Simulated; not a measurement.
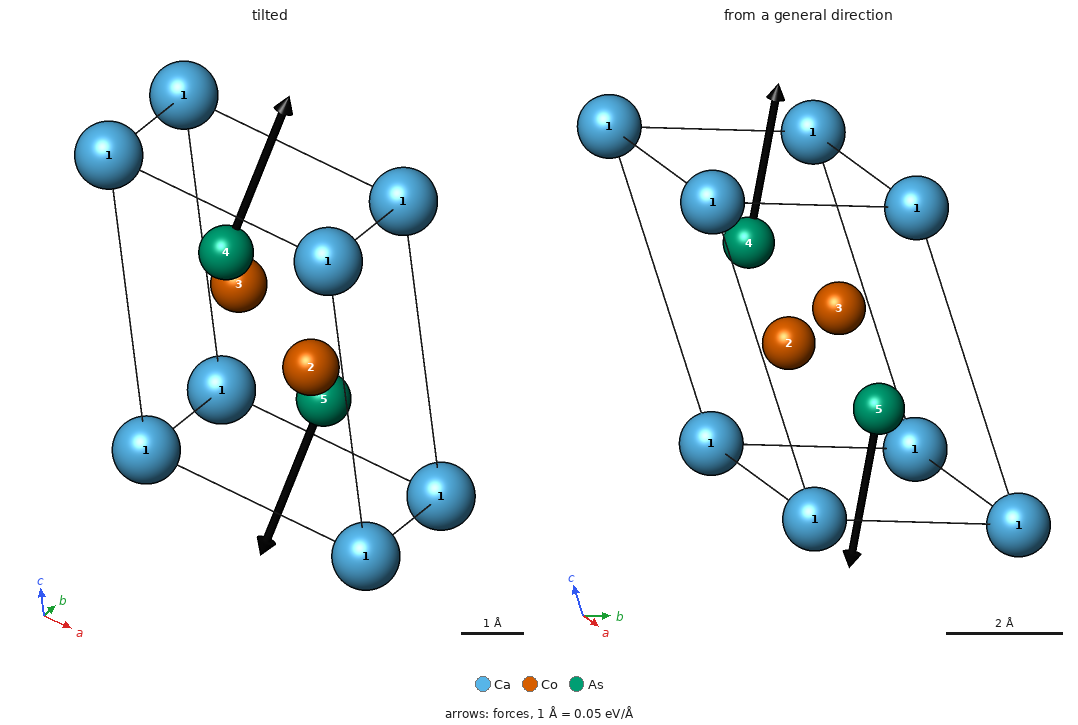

Spheres-only representation of a periodic structure, projected slightly off an axis and from a general direction. The cell (the run's own, in a reduced setting) is outlined; an atom on or near a face, edge or corner is repeated at each equivalent position. The arrows are the computed forces on the atoms.

System: CaCo$_{2}$As$_{2}$. Method used: DFT PBEsol, scalar-relativistic, plane waves, PAW. It ran with a cutoff energy of 420 eV, k-points about 0.18 Å⁻¹ apart, Gaussian smearing of 0.1 eV, collinear spins.

Q: Judging by the arrows, is the geometry relaxed?

A: No. The atoms still feel forces of up to about 0.12 eV/Å, above a usual threshold of 0.01 to 0.03 eV/Å.

Q: Identify the atom with the maximum force.

A: As4 and As5, about 0.12 eV/Å.

The initial geometry was a structure listed in the Materials Project. Earlier steps of the study, as a rule a relaxation of our own, may have changed the cell and positions, so they can lie some per cent off the listed ones. A calculation with the program used it as input.

Timing: the PBEsol single point behind this (5 atoms in its input) took 76 s on 2 threads of Intel Xeon Platinum 8259CL (Skylake/Cascade Lake), with a peak memory of 1.1 GiB. The host was shared, so the time is rough. The program was a development build.
